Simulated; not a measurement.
Ag (3 atoms in the cell), run with an electronic-structure code.

```
crystal:
  lattice:
    - [1.4343705898, 0.8281342461, 7.0196725496]
    - [-1.4343705898, 0.8281342461, 7.0196725496]
    - [0.0, -1.6562684923, 7.0196725496]
  atoms:
    - { symbol: Ag, position: [0.0, 0.0, 0.0] }
    - { symbol: Ag, position: [0.7776871198, 0.7776871198, 0.7776871198] }
    - { symbol: Ag, position: [0.2223128802, 0.2223128802, 0.2223128802] }
basis:
  ecutwfc: 420
kpoints:
  mp_grid: { grid: [18, 18, 18] }
hamiltonian:
  xc: pbesol
scf:
  occupations: { method: gaussian, width: 0.1 }
  max_iter: 5
output:
  forces: true
  eigenvalues: true
  stress: true
```

Run as:
```bash
dft run input.yaml --threads 2 --pin off --max-ram 5120MiB --backend cpu --events-out ev --progress --plain --runs-dir out
```

What does the convergence history look like?

It did not converge: it stopped after 5 iterations. The residual is still falling at the last step (down to 5 × 10⁻⁶). The input holds a fault, too few SCF iterations: scf.max_iter set to 5.

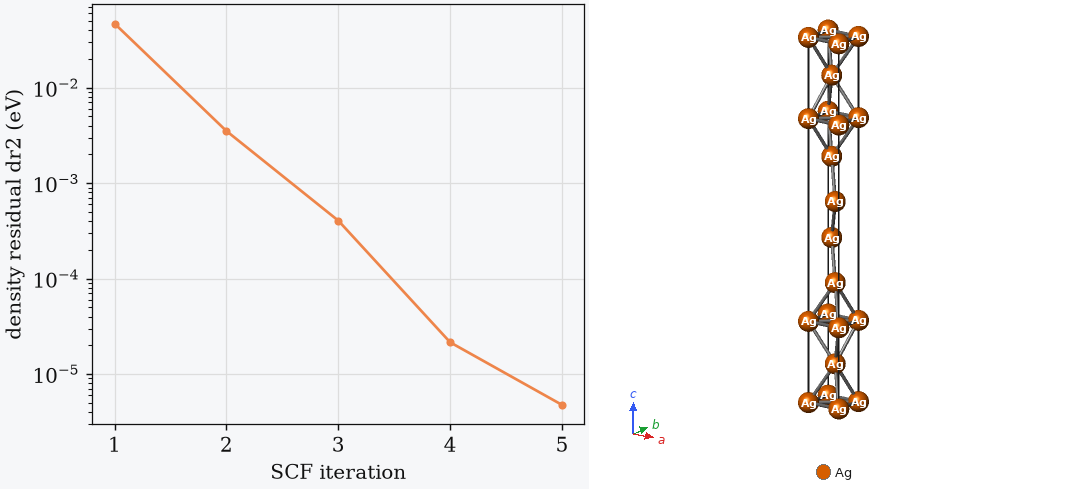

Beside the plot: the structure in its conventional cell.

SCF iterations of a calculation: density residual dr2. The starting density is a sum of atomic densities corrected by a trained network.
